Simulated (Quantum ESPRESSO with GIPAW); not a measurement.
# Chemical-shift anisotropy of ¹⁹F in GeF₂

GeF₂ in the orthorhombic space group P2₁2₁2₁. The magnetic shielding tensors come from a GIPAW calculation (PBEsol, Quantum ESPRESSO), with the atoms as given. The plot shows what one of the F sites, F(1), would give in a powder that doesn't spin, from the shielding tensor alone; couplings to other nuclei are left out, and 5.2 ppm of broadening is added. No reference line is used, so all values count from the isotropic shift.

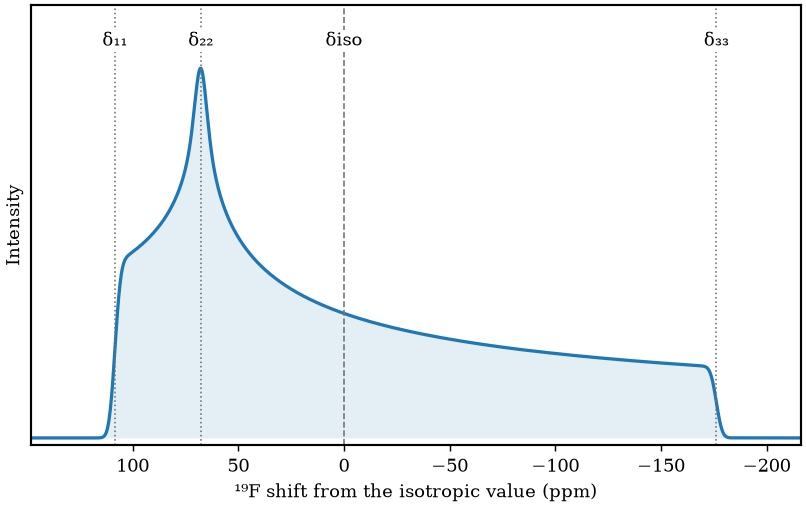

F(1) has one Ge at 1.90 Å. The pattern begins at δ₁₁ = 108.4 ppm, peaks at δ₂₂ = 67.8 ppm and ends at δ₃₃ = −176.2 ppm: the shifts with the field along each of the tensor's own axes. The span is 284.6 ppm and the skew 0.71. Fast spinning at the magic angle would gather all this into one line at zero, the mean of the three.

Measured cost of this study's runs, whether or not they are used above (PBEsol, GeF2, 12 atoms, k-mesh 4×4×2, cutoff 55 Ry), all on 4 MPI ranks of Intel Xeon Platinum 8488C (Sapphire Rapids), shared host:

| program | run | wall time |
| --- | --- | --- |
| Quantum ESPRESSO's pw.x | SCF | 29 s |
| Quantum ESPRESSO's gipaw.x | NMR shieldings | 4 min |

Each time is that of one step. Some steps read the files of earlier runs, which need not all be listed here.

[This study's Quantum ESPRESSO runs used a patched development version (8.0dev).]
